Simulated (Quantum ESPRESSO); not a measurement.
# How the atoms sit in Ba₂CaMoO₆

Ba₂CaMoO₆, cubic, space group Fm3̄m (No. 225); a = 8.292 Å. The picture shows the structure after relaxing cell and atoms with PBEsol with D3(BJ) dispersion in Quantum ESPRESSO.

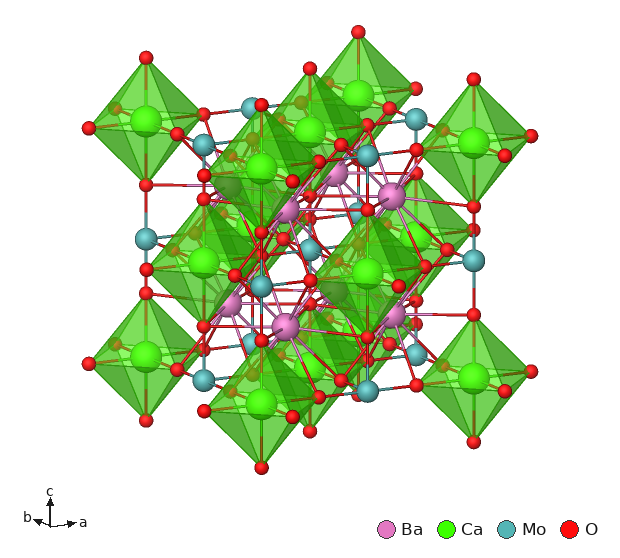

The Ca atoms sit inside the shaded polyhedra. Thin lines mark the conventional cell. Atoms beyond the cell are drawn where they complete the neighbours of those inside.

Each Ba has twelve O neighbours, 2.94 Å away, at the corners of a cuboctahedron. Around each Ca lie six O, at the corners of a regular octahedron, 2.24 Å away. Each Mo has six O neighbours, 1.91 Å away, at the corners of a regular octahedron. The BaO₁₂ cuboctahedra share faces and corners with one another. No two CaO₆ octahedra have an atom in common. Each O is bound to four Ba, one Ca and one Mo. The bonds link all atoms into one three-dimensional net.

With 4 formula units in a cell of 570.2 Å³ the density is 5.90 g/cm³.

The run (Quantum ESPRESSO's pw.x, cell relaxation, PBEsol+D3(BJ), Ba2CaMoO6, 10 atoms, k-mesh 4×4×4, cutoff 612.3 eV) took 2 min on 4 MPI ranks of Arm Neoverse V2, shared host.

[This study's Quantum ESPRESSO runs used version 7.5.]
